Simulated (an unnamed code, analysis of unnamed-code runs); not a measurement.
## Reproducing a measured local vibrational mode: Na-H pair in ZnO

Aim: the local vibrational mode of the Na-H pair in ZnO, to be set beside the measurement. Set-up: HSE06, 32-site cell, PBE lattice, 420 eV, k: the zone centre alone, anharmonic cut. The model is a cell of 32 host atoms with Na put on another atom's site and H put in between. The frequencies come from force constants among the defect atom and its neighbours, with the masses of the isotopes named. Exact exchange opens the gap, stiffens bonds and lessens the self-interaction error, at many times the cost.

Measured beforehand: O-H stretch, 1H: 3304 cm⁻¹ at 9 K, by FTIR absorption (“Critical increase in Na-doping facilitates acceptor band movements that yields ~180 meV shallow hole conduction in ZnO bulk crystals”, 2017, pmc:5341155). The runs below try to reproduce this.

Main program and level: unnamed code; plane-wave PAW DFT, HSE06; relaxation of all atoms of a defect supercell.

In doubt: the hybrid run may have settled on a false gap or state (step 2), so the values of those runs are not to be relied on.

## (1) Set-up

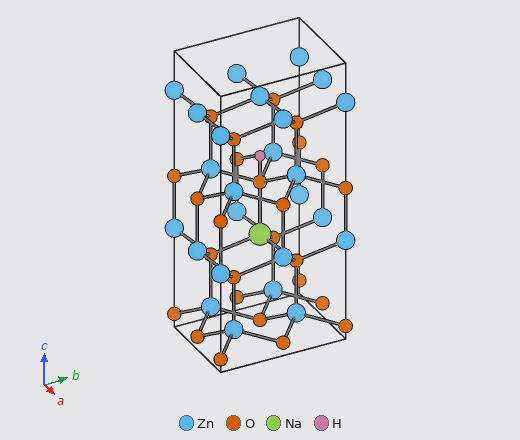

The cell as given, slightly off an axis (zinc blue, oxygen orange, sodium green, hydrogen pink). Bonds to atoms that aren't drawn are left out. Some periodic images of atoms are drawn too.

The cell holds 33 atoms: 15 Zn, 16 O, 1 Na and 1 H. Cell: a = 6.559 Å, b = 6.559 Å, c = 10.587 Å, α = 90.0°, β = 90.0°, γ = 120.0°. It derives from ZnO (space group P6_3mc). Nearest the centre at fractional (0.333, 0.667, 0.642): O15 at 0.50 Å, H33 at 1.51 Å, Na14 at 1.51 Å, Zn13 at 2.21 Å, Zn29 at 2.21 Å, Zn5 at 2.21 Å, O12 at 2.86 Å, O28 at 2.86 Å.

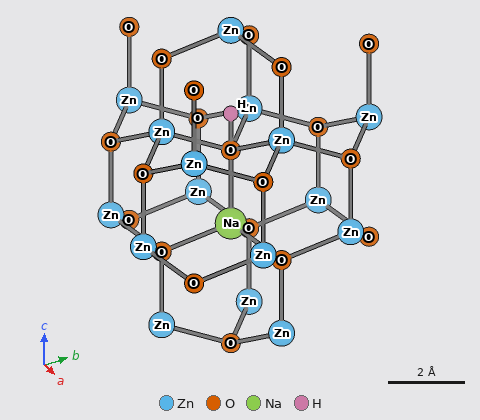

The atoms within 5 Å of the centre.

The host's primitive cell comes from a first run (plane-wave PAW DFT, PBE; relaxation of the host's cell and atoms): vectors of 3.280, 3.280 and 5.293 Å. That is 12.33 Å³ an atom, 3.6 % over the diffraction cell's volume. The supercell is built on it.

## (2) Relaxation, charge 0

Every later number rests on the structure around the defect, so the atoms are relaxed at the host's lattice first.

Contents of relax/input.yaml:

```yaml
relax:
  f_tol: 0.01
  max_steps: 80
  random_displacement: { amplitude: 0.02, seed: 606 }
crystal:
  lattice:
    - [6.55903995, 0.0, 0.0]
    - [-3.27951997, 5.68029522, 0.0]
    - [0.0, 0.0, 10.58650209]
  atoms:
    - { symbol: Zn, position: [0.166666667, 0.333333333, 0.249983552] }
    - { symbol: Zn, position: [0.333333333, 0.166666667, -1.6448e-05] }
    - { symbol: O, position: [0.333333333, 0.166666667, 0.189521448] }
    - { symbol: O, position: [0.166666667, 0.333333333, 0.439521448] }
    - { symbol: Zn, position: [0.166666667, 0.333333333, 0.749983552] }
    - { symbol: Zn, position: [0.333333333, 0.166666667, 0.499983552] }
    - { symbol: O, position: [0.333333333, 0.166666667, 0.689521448] }
    - { symbol: O, position: [0.166666667, 0.333333333, 0.939521448] }
    - { symbol: Zn, position: [0.166666667, 0.833333333, 0.249983552] }
    - { symbol: Zn, position: [0.333333333, 0.666666667, -1.6448e-05] }
    - { symbol: O, position: [0.333333333, 0.666666667, 0.189521448] }
    - { symbol: O, position: [0.166666667, 0.833333333, 0.439521448] }
    - { symbol: Zn, position: [0.166666667, 0.833333333, 0.749983552] }
    - { symbol: Na, position: [0.333333333, 0.666666667, 0.499983552] }
    - { symbol: O, position: [0.333333333, 0.666666667, 0.689521448] }
    - { symbol: O, position: [0.166666667, 0.833333333, 0.939521448] }
    - { symbol: Zn, position: [0.666666667, 0.333333333, 0.249983552] }
    - { symbol: Zn, position: [0.833333333, 0.166666667, -1.6448e-05] }
    - { symbol: O, position: [0.833333333, 0.166666667, 0.189521448] }
    - { symbol: O, position: [0.666666667, 0.333333333, 0.439521448] }
    - { symbol: Zn, position: [0.666666667, 0.333333333, 0.749983552] }
    - { symbol: Zn, position: [0.833333333, 0.166666667, 0.499983552] }
    - { symbol: O, position: [0.833333333, 0.166666667, 0.689521448] }
    - { symbol: O, position: [0.666666667, 0.333333333, 0.939521448] }
    - { symbol: Zn, position: [0.666666667, 0.833333333, 0.249983552] }
    - { symbol: Zn, position: [0.833333333, 0.666666667, -1.6448e-05] }
    - { symbol: O, position: [0.833333333, 0.666666667, 0.189521448] }
    - { symbol: O, position: [0.666666667, 0.833333333, 0.439521448] }
    - { symbol: Zn, position: [0.666666667, 0.833333333, 0.749983552] }
    - { symbol: Zn, position: [0.833333333, 0.666666667, 0.499983552] }
    - { symbol: O, position: [0.833333333, 0.666666667, 0.689521448] }
    - { symbol: O, position: [0.666666667, 0.833333333, 0.939521448] }
    - { symbol: H, position: [0.333332998, 0.666667002, 0.784609448] }
basis:
  ecutwfc: 420
  xc_grid: 2
hamiltonian:
  xc: hse06
kpoints:
  mp_grid: { grid: [1, 1, 1] }
scf:
  occupations: { method: fermi_dirac, width: 0.01 }
  max_iter: 120
output:
  forces: true
checkpoint:
  write: "../relax.run"
  compress: false
  write_wavefunctions: true
  write_every: 100000
```

Launch:

```bash
$ dft run input.yaml --threads 4 --pin off --max-ram 7536MiB --backend cpu --events-out ev --progress --plain --runs-dir out
```

Numbers of over 12 decimals in the logs are rounded to 6 here.

The program printed:

```text
[... repeated set-up lines and file paths are left out, and long positions are rounded to six places ...]
exact exchange: scf.exx.singularity resolves to wigner_seitz, which cuts the screened interaction at the faces of the exchange supercell's Wigner-Seitz cell, so that each pair interacts once, at the shortest of its separations (the periodic images that this [...]
Engine: dft, aarch64-unknown-linux-gnu
Pseudopotentials: kind: paw
Pseudopotential: Zn, paw, valence charge 12, recommended cutoff 420 eV (normal), Zn.paw
Pseudopotential: O, paw, valence charge 6, recommended cutoff 420 eV (normal), O.paw
Pseudopotential: Na, paw, valence charge 9, recommended cutoff 420 eV (normal), Na.paw
Pseudopotential: H, paw, valence charge 1, recommended cutoff 420 eV (normal), H.paw
Functional definition: HSE06
  parameter a = 0.25
  parameter omega = 0.11/bohr
  exchange = pbe_x - a*pbe_x_sr(omega) + a*exact_x_sr(omega)
  correlation = pbe_c
Crystal: 33 atoms, lattice volume = 394.424 Å³
Basis set: ecut = 420 eV, 7607 PW (Γ), exchange–correlation on 90×90×144 points (8 copies of the dense FFT grid, shifted against one another)
Bands: 176, of which v1, the nominal top of the filled ones, is band 143 counted from 1 (142 counted from 0)
Symmetry: 1 space group operations
k-points: 1
Non-local potential: Zn, projectors of the file, l = 0: 2, l = 1: 2, l = 2: 3, l = 3: 1
Non-local potential: O, projectors of the file, l = 0: 2, l = 1: 2, l = 2: 1
Non-local potential: Na, projectors of the file, l = 0: 3, l = 1: 2, l = 2: 1
Non-local potential: H, projectors of the file, l = 0: 2, l = 1: 1
PAW form: soft (Blöchl's): semilocal exchange-correlation on the pseudo side does not see the compensation charge
PAW frozen core: Zn, regenerated for the run's functional, and the local potential with it (the file was generated under x = pbe(κ = 0.804, μ = 0.219515), c = pbe(β = 0.066725))
PAW frozen core: O, regenerated for the run's functional, and the local potential with it (the file was generated under x = pbe(κ = 0.804, μ = 0.219515), c = pbe(β = 0.066725))
PAW frozen core: Na, regenerated for the run's functional, and the local potential with it (the file was generated under x = pbe(κ = 0.804, μ = 0.219515), c = pbe(β = 0.066725))
PAW one-centre angular grid: Zn, 590 points (default); XC on 64 Gauss nodes
PAW one-centre angular grid: O, 110 points (default); XC on 96 Gauss nodes
PAW one-centre angular grid: Na, 110 points (default); XC on 96 Gauss nodes
PAW one-centre angular grid: H, 110 points (default); XC on 64 Gauss nodes
Initial density: superposition of atomic densities (neutral atoms: chi_scale 0, normalization atom), corrected by the library's trained network
Initial wavefunctions: pseudopotential atomic-orbital guess
Functional: x = pbe(κ = 0.804, μ = 0.219515), c = pbe(β = 0.066725), warm-up for x = pbe(κ = 0.804, μ = 0.219515) + 0.25 (exact − pbe) at short range (hse, ω = 0.207870 Å⁻¹), c = pbe(β = 0.066725); [...]
SCF iter   1: F=—  HF=-60365.202021 eV  |F-HF|=—  |Δ(HF+E_count)|=         —  Δρ=1.39e-2  dr2=6.22e-1  ethr=1.77e-3  ⟨swp⟩=14.0  Hψ=818  notcnv=0
preconditioner: auto → none  [insulator: Δε(μ)=0.100 eV  Ē_g=12.667 eV  σ=0.010 eV  W_gap=0.99  n_scr=110 (ndim 8)  ℏωp=31.5 eV  f_vac=0.047  D(μ)=2.84/eV (n_scr^D=8)]
SCF iter   2: F=—  HF=-60365.462468 eV  |F-HF|=—  |Δ(HF+E_count)|=   2.60e-1  Δρ=3.41e-2  dr2=1.13e1  ethr=2.17e-4  ⟨swp⟩=6.0  Hψ=490  notcnv=0  recentre
SCF iter   3: F=—  HF=-60365.088548 eV  |F-HF|=—  |Δ(HF+E_count)|=   3.74e-1  Δρ=8.28e-3  dr2=2.13e-1  ethr=2.17e-4  ⟨swp⟩=6.0  Hψ=439  notcnv=0
SCF iter   4: F=—  HF=-60365.055352 eV  |F-HF|=—  |Δ(HF+E_count)|=   3.32e-2  Δρ=4.05e-3  dr2=4.24e-2  ethr=7.45e-5  ⟨swp⟩=3.0  Hψ=361  notcnv=0
SCF iter   5: F=—  HF=-60365.063677 eV  |F-HF|=—  |Δ(HF+E_count)|=   8.32e-3  Δρ=9.24e-3  dr2=8.42e-1  ethr=1.48e-5  ⟨swp⟩=6.0  Hψ=437  notcnv=0  recentre
SCF iter   6: F=—  HF=-60365.055460 eV  |F-HF|=—  |Δ(HF+E_count)|=   8.22e-3  Δρ=1.88e-3  dr2=2.95e-2  ethr=1.48e-5  ⟨swp⟩=4.0  Hψ=354  notcnv=0  defer=1
SCF iter   7: F=—  HF=-60365.055049 eV  |F-HF|=—  |Δ(HF+E_count)|=   4.11e-4  Δρ=8.36e-4  dr2=5.47e-3  ethr=1.03e-5  ⟨swp⟩=5.0  Hψ=351  notcnv=0
SCF iter   8: F=—  HF=-60365.055191 eV  |F-HF|=—  |Δ(HF+E_count)|=   1.42e-4  Δρ=4.56e-4  dr2=1.13e-3  ethr=1.91e-6  ⟨swp⟩=7.0  Hψ=389  notcnv=0
SCF iter   9: F=—  HF=-60365.055176 eV  |F-HF|=—  |Δ(HF+E_count)|=   1.55e-5  Δρ=3.75e-4  dr2=8.41e-4  ethr=3.96e-7  ⟨swp⟩=3.0  Hψ=329  notcnv=0
SCF iter  10: F=—  HF=-60365.055281 eV  |F-HF|=—  |Δ(HF+E_count)|=   1.05e-4  Δρ=3.98e-4  dr2=1.49e-3  ethr=2.94e-7  ⟨swp⟩=2.0  Hψ=320  notcnv=0
SCF iter  11: F=—  HF=-60365.055247 eV  |F-HF|=—  |Δ(HF+E_count)|=   3.38e-5  Δρ=2.19e-4  dr2=4.77e-4  ethr=2.94e-7  ⟨swp⟩=2.0  Hψ=324  notcnv=0
SCF iter  12: F=—  HF=-60365.055242 eV  |F-HF|=—  |Δ(HF+E_count)|=   5.70e-6  Δρ=1.43e-4  dr2=2.25e-4  ethr=1.67e-7  ⟨swp⟩=2.0  Hψ=320  notcnv=0
SCF iter  13: F=—  HF=-60365.055236 eV  |F-HF|=—  |Δ(HF+E_count)|=   5.75e-6  Δρ=5.16e-5  dr2=2.60e-5  ethr=7.88e-8  ⟨swp⟩=3.0  Hψ=331  notcnv=0
SCF iter  14: F=—  HF=-60365.055236 eV  |F-HF|=—  |Δ(HF+E_count)|=   6.50e-8  Δρ=2.14e-5  dr2=9.69e-6  ethr=9.08e-9  ⟨swp⟩=2.0  Hψ=323  notcnv=0
SCF iter  15: F=—  HF=-60365.055235 eV  |F-HF|=—  |Δ(HF+E_count)|=   3.85e-7  Δρ=1.30e-5  dr2=3.17e-6  ethr=3.39e-9  ⟨swp⟩=2.0  Hψ=320  notcnv=0
SCF iter  16: F=—  HF=-60365.055235 eV  |F-HF|=—  |Δ(HF+E_count)|=   1.60e-7  Δρ=1.36e-5  dr2=2.38e-6  ethr=1.11e-9  ⟨swp⟩=3.0  Hψ=343  notcnv=0
SCF iter  17: F=—  HF=-60365.055235 eV  |F-HF|=—  |Δ(HF+E_count)|=   1.90e-7  Δρ=9.75e-6  dr2=1.53e-6  ethr=8.32e-10  ⟨swp⟩=3.0  Hψ=322  notcnv=0
SCF iter  18: F=—  HF=-60365.055235 eV  |F-HF|=—  |Δ(HF+E_count)|=   1.38e-7  Δρ=5.13e-6  dr2=5.18e-7  ethr=5.34e-10  ⟨swp⟩=2.0  Hψ=320  notcnv=0
SCF iter  19: F=—  HF=-60365.055235 eV  |F-HF|=—  |Δ(HF+E_count)|=   6.35e-8  Δρ=4.03e-6  dr2=2.53e-7  ethr=1.81e-10  ⟨swp⟩=3.0  Hψ=334  notcnv=0
SCF iter  20: F=—  HF=-60365.055235 eV  |F-HF|=—  |Δ(HF+E_count)|=   2.90e-8  Δρ=2.11e-6  dr2=5.05e-8  ethr=8.84e-11  ⟨swp⟩=3.0  Hψ=325  notcnv=0
SCF iter  21: F=—  HF=-60365.055235 eV  |F-HF|=—  |Δ(HF+E_count)|=   4.13e-9  Δρ=1.41e-6  dr2=1.68e-8  ethr=1.77e-11  ⟨swp⟩=3.0  Hψ=404  notcnv=0
SCF iter  22: F=—  HF=-60365.055235 eV  |F-HF|=—  |Δ(HF+E_count)|=   2.12e-9  Δρ=1.58e-6  dr2=2.51e-8  ethr=5.86e-12  ⟨swp⟩=4.0  Hψ=408  notcnv=0
SCF iter  23: F=—  HF=-60365.055235 eV  |F-HF|=—  |Δ(HF+E_count)|=   1.62e-9  Δρ=6.59e-7  dr2=2.17e-9  ethr=5.86e-12  ⟨swp⟩=3.0  Hψ=327  notcnv=0
[...]
relax step   5: F+E_penalty+E_count = -60365.10547793 eV  Δ(F+E_penalty+E_count) = -3.107e-3 eV  max|allowed force component| = 4.105e-2 eV/Å  Δτ_max = 0.0133 Å  (19 SCF iters, dr2 threshold 3.52e-7 eV, accepted)
relax step   6: F+E_penalty+E_count = -60365.10597055 eV  Δ(F+E_penalty+E_count) = -4.926e-4 eV  max|allowed force component| = 9.641e-3 eV/Å  Δτ_max = 0.0053 Å  (18 SCF iters, dr2 threshold 1.05e-7 eV, accepted)
iter 1 solved again at ethr=1.00e-12 eV; its pass at ethr=1.00e-1 eV (dr2=1.29e-10 eV) is discarded
SCF iter   1: F=—  HF=-60365.105971 eV  |F-HF|=—  |Δ(HF+E_count)|=         —  Δρ=1.92e-7  dr2=1.15e-10  ethr=4.58e-12 (applied; sched 1.00e-12)  ⟨swp⟩=14.0  Hψ=614  notcnv=0
SCF iter   2: F=-60365.105971 eV  HF=-60365.105971 eV  |F-HF|=2.91e-11  |Δ(HF+E_count)|=  4.37e-11  Δρ=9.35e-8  dr2=3.43e-11  ethr=3.33e-12 (applied; sched 1.00e-12)  ⟨swp⟩=2.0  Hψ=319  notcnv=0
SCF 18 converged in 2 iterations: F = -60365.105971 eV  dr2 = 3.43e-11
  Residual-converged pass: ⟨swp⟩=2.0  Hψ=178  notcnv=0  max |occ|·‖R‖ = 6.3e-6 eV (tolerance 6.7e-6 eV)  dr2=3.40e-11  dr2_onsite=4.19e-12  max |Δocc| = 0.0e0
hybrid outer 1: dexx = +7.276e-12 eV, tail = 5.93e-11 eV
SCF iter   1: F=—  HF=-60365.105971 eV  |F-HF|=—  |Δ(HF+E_count)|=         —  Δρ=1.15e-7  dr2=3.92e-11  ethr=4.11e-12 (applied; sched 1.00e-12)  ⟨swp⟩=13.0  Hψ=393  notcnv=0
SCF iter   2: F=-60365.105971 eV  HF=-60365.105971 eV  |F-HF|=1.46e-11  |Δ(HF+E_count)|=  1.46e-11  Δρ=6.61e-8  dr2=1.39e-11  ethr=3.33e-12 (applied; sched 1.00e-12)  ⟨swp⟩=2.0  Hψ=319  notcnv=0
SCF 19 converged in 2 iterations: F = -60365.105971 eV  dr2 = 1.39e-11
  Residual-converged pass: ⟨swp⟩=3.0  Hψ=345  notcnv=0  max |occ|·‖R‖ = 2.7e-7 eV (tolerance 3.2e-7 eV)  dr2=1.65e-11  dr2_onsite=1.41e-12  max |Δocc| = 0.0e0
hybrid outer 2: dexx = +3.865e-12 eV, tail = 3.06e-11 eV, Δε = 4.12e-6 eV (about 7.59e-6 eV left of the loop's levels), ΔF = 1.88e-5 eV/Å (tail 7.80e-5)
relax step   7: F+E_penalty+E_count = -60365.10597055 eV  Δ(F+E_penalty+E_count) = -8.731e-11 eV  max|allowed force component| = 9.595e-3 eV/Å  Δτ_max = 0.0000 Å  (4 SCF iters, accepted)
hybrid SCF converged: 2 outer / 4 inner (+0 warm-up), last move |dexx| = 3.87e-12 eV, tail = 3.06e-11 eV
Stability not checked: this state was not tested for a lower state beside it, because the functional holds exact exchange (a hybrid, or Hartree-Fock), whose exchange loop this test does not read (fock_operator; see scf.lower_state_search)
Free energy (F): -60365.105971 eV
Harris-Foulkes:  -60365.105971 eV  (|F-HF|=1.46e-11)
Internal energy: -60365.105971 eV  (E = F + TS)
E sigma→0 (E₀):  -60365.105971 eV
Fermi energy:    6.917592 eV
--- Per-component energies (eV) ---
  E_band       = -401.848068
  E_kinetic    = 4920.965472
  E_local      = -32462.951426  (includes V_loc(G=0)·N_el)
  E_nonlocal   = 10228.227380
  E_hartree    = 13353.263659
  E_xc         = -2602.039961
  E_vxc        = -1852.763870  (∫ρ·V_xc dr)
  E_exx        = -986.000647  (= α·E_x^exact, valence–valence)
  E_paw        = -30014.926997  (= ΣΔE_a)
  E_vpaw       = -5969.884243  (= ΣTr[D̂ρ^β])
  E_aug_tail   = 0.032603  (compensation charges beyond the density's cutoff)
  E_ewald      = -22810.825585
  E_core_change = 9.149531  (= ΣΔE_core)
  E_smearing   = -0.000000  (= −TS)
  E_closure    = 0.000001  (closes the sum)
  Σ components = -60365.105971   (vs F -60365.105971, Δ=-7.28e-12)
--- Forces (eV/Å), atoms counted from 1 ---
  atom   1  Zn     0.00387928     0.00155940     0.00047957
  atom   2  Zn     0.00518255     0.00317355     0.00288363
  atom   3  O     -0.00494964    -0.00206361     0.00118458
  atom   4  O     -0.00193048     0.00058020    -0.00007568
  atom   5  Zn     0.00087140     0.00328787    -0.00721438
  atom   6  Zn     0.00059294     0.00087631     0.00309107
  atom   7  O      0.00002675    -0.00124190     0.00209734
  atom   8  O     -0.00234660    -0.00209290    -0.00088645
  atom   9  Zn     0.00103512     0.00154052    -0.00169207
  atom  10  Zn     0.00564849     0.00153919    -0.00311518
  atom  11  O     -0.00407996    -0.00261776     0.00303418
  atom  12  O      0.00153590    -0.00112575     0.00057001
  atom  13  Zn     0.00230193     0.00200205    -0.00339324
  atom  14  Na    -0.00160062     0.00245261    -0.00542338
  atom  15  O     -0.00378595    -0.00448994     0.00353526
  atom  16  O     -0.00508632    -0.00125905    -0.00268100
  atom  17  Zn     0.00198351     0.00174939     0.00192599
  atom  18  Zn     0.00045847     0.00495237     0.00382239
  atom  19  O     -0.00102330    -0.00489160    -0.00036897
  atom  20  O     -0.00421211     0.00047041    -0.00410033
  atom  21  Zn    -0.00192473     0.00054311     0.00095748
  atom  22  Zn     0.00578053    -0.00337416     0.00961632
  atom  23  O      0.00069294    -0.00167888    -0.00257781
  atom  24  O     -0.00244869    -0.00147507     0.00255096
  atom  25  Zn     0.00376726     0.00415831    -0.00038135
  atom  26  Zn     0.00581195    -0.00208310     0.00421736
  atom  27  O     -0.00193263     0.00136546     0.00025861
  atom  28  O     -0.00092517    -0.00173027    -0.00231310
  atom  29  Zn     0.00152041     0.00051380    -0.00089237
  atom  30  Zn     0.00012758     0.00157822     0.00677937
  atom  31  O     -0.00125664    -0.00037177    -0.00098478
  atom  32  O     -0.00500866    -0.00254832    -0.00492555
  atom  33  H      0.00129563     0.00070170    -0.00526886
  max |Σ_I F_I| component: 7.10e-4 eV/Å
--- Band table (eV) ---
  k-point 0: bands = ["-47.0646", "-17.3413", "-17.2915", "-17.2915", [... 152 left out ...] "14.3098", "14.3111", "14.4437", "14.7802"]
  guard bands above this table: 16 of the run's 176 bands. The solve was not asked for them (output.publish_guard_bands: true or output.eigenvalues: true publishes all)
--- Relaxed structure (7 steps of the walk, 7 accepted, 0 SCFs on fresh bases) ---
  F+E_penalty+E_count = -60365.10597055 eV   max|allowed force component| = 9.595e-3 eV/Å
  atoms:
    - { symbol: Zn, position: [0.164071, 0.327980, 0.252048] }
    - { symbol: Zn, position: [0.335981, 0.167479, 0.000359] }
    - { symbol: O, position: [0.335488, 0.167208, 0.183904] }
    - { symbol: O, position: [0.157147, 0.313803, 0.432927] }
    - { symbol: Zn, position: [0.151898, 0.303401, 0.750741] }
    - { symbol: Zn, position: [0.328416, 0.163745, 0.490189] }
    - { symbol: O, position: [0.333554, 0.166468, 0.683850] }
    - { symbol: O, position: [0.167654, 0.335197, 0.937088] }
    - { symbol: Zn, position: [0.164126, 0.835116, 0.252146] }
    - { symbol: Zn, position: [0.332687, 0.665897, 0.013530] }
    - { symbol: O, position: [0.333264, 0.666161, 0.193325] }
    - { symbol: O, position: [0.157150, 0.842323, 0.433035] }
    - { symbol: Zn, position: [0.151737, 0.847771, 0.750531] }
    - { symbol: Na, position: [0.333308, 0.666055, 0.503549] }
    - { symbol: O, position: [0.333710, 0.666566, 0.728563] }
    - { symbol: O, position: [0.167710, 0.831514, 0.936945] }
    - { symbol: Zn, position: [0.666453, 0.332788, 0.249323] }
    - { symbol: Zn, position: [0.831363, 0.167352, 0.000335] }
    - { symbol: O, position: [0.832049, 0.167269, 0.183908] }
    - { symbol: O, position: [0.666575, 0.332891, 0.436363] }
    - { symbol: Zn, position: [0.666613, 0.332893, 0.746459] }
    - { symbol: Zn, position: [0.835711, 0.164079, 0.490029] }
    - { symbol: O, position: [0.833436, 0.166802, 0.683782] }
    - { symbol: O, position: [0.666465, 0.332819, 0.932557] }
    - { symbol: Zn, position: [0.671100, 0.835078, 0.252189] }
    - { symbol: Zn, position: [0.831400, 0.663197, 0.000303] }
    - { symbol: O, position: [0.832063, 0.663934, 0.183891] }
    - { symbol: O, position: [0.685716, 0.842514, 0.433100] }
    - { symbol: Zn, position: [0.697014, 0.848180, 0.750256] }
    - { symbol: Zn, position: [0.835675, 0.670950, 0.490058] }
    - { symbol: O, position: [0.833257, 0.665851, 0.683745] }
    - { symbol: O, position: [0.663829, 0.831502, 0.936739] }
    - { symbol: H, position: [0.335009, 0.667616, 0.819441] }
```

The job ended after 2.7 min (4 threads of Arm Neoverse V1, shared host; peak memory 0.93 GiB).

(Continued in part 2 of 2.)

[Logs are printed without paths, hosts, clocks, repeated set-up lines and the standing remarks that a program may print on its own settings, such as how far it seeks lower states.]

[Hosts, paths, dates, database ids (printed as entryN), source tags and the programs' standing remarks are cut or masked in the printed files.]

[For some hosts the program warned that the k-mesh of the response run may be too coarse for force constants and the static dielectric constant; such warnings are not shown here.]
